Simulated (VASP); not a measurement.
# Bands of Sn along high-symmetry lines

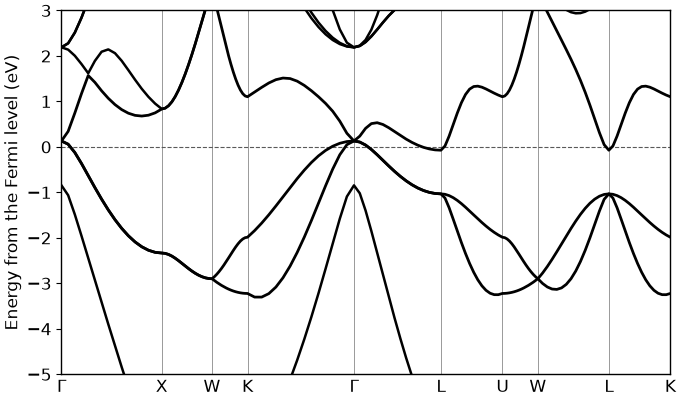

Sn (space group Fd3̄m, No. 227); a = 6.552 Å. These bands were calculated in VASP with the PBEsol functional (10 × 10 × 10 k-points). Zero is the Fermi level.

There is no gap: three bands pass through the Fermi level on the path. The lowest of them runs from −3.30 eV between K and Γ (about 7 % of the way from K) to 0.13 eV at Γ. Another, higher up, runs from −2.90 eV at W to 0.13 eV at Γ. The run leaves out spin–orbit coupling, which for Sn splits and shifts bands noticeably.

Cost of the run (VASP, SCF and bands, PBEsol, Sn, 2 atoms, k-mesh 10×10×10, cutoff 400 eV): 69 s of wall time on 2 MPI ranks of Intel Xeon Platinum 8259CL at 2.50GHz (Skylake/Cascade Lake), shared host.
